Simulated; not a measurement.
# Reflection and absorption of KMgF₃

KMgF₃ (space group Pm3̄m, No. 221), a = 3.986 Å. The response was computed with r²SCAN, from independent transitions between the bands, on a mesh of 6 × 6 × 6 k-points, with Gaussian lines of 0.17 eV full width. The curves follow from the dielectric function.

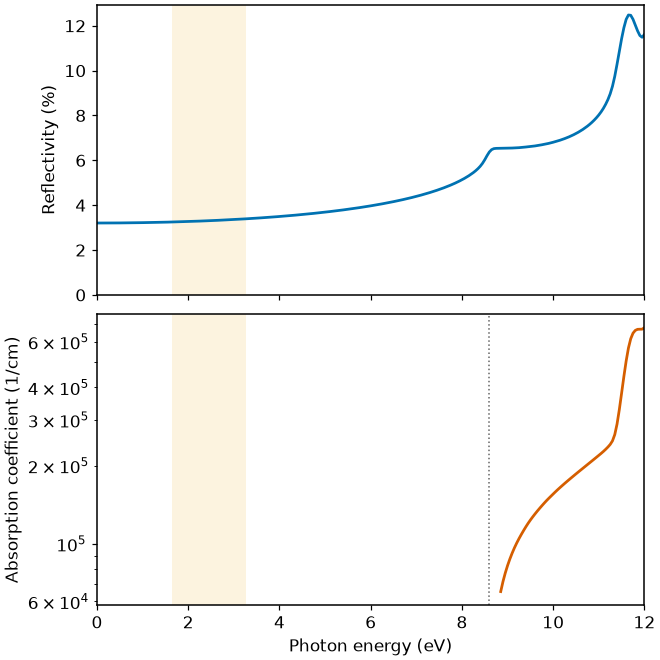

At normal incidence a surface in air reflects 3.3 % of light of 2.0 eV. In the range shown reflectivity peaks at 11.7 eV with 12 %. The dotted line marks the smallest vertical gap on the mesh, 8.58 eV. The absorption curve is drawn from 8.8 eV on, since nearer the gap the width of the lines shapes it. At 10.0 eV the coefficient is 160000 per cm, so the intensity falls to 1/e within 64.3 nm. Visible light is shaded. All of it lies below the calculated gap, so a perfect crystal would be colourless at this level.

Weak waves in the curves can still stem from the k-mesh. No excitons are included, and in a crystal with so wide a gap they dominate the measured onset. Local fields are left out too. The smallest gap of all, 8.27 eV on the mesh, is indirect; the weak absorption that sets in there needs phonons and is missing here. r²SCAN as a rule gives too small gaps, so direct absorption probably starts at a higher energy in the real crystal.

Measured cost: 24 s on 4 threads of Intel Xeon at 2.50GHz (Skylake/Cascade Lake), shared host (SCF and optical response, r2SCAN, KMgF3, 5 atoms, k-mesh 6×6×6, cutoff 500 eV, dense mesh 6×6×6).
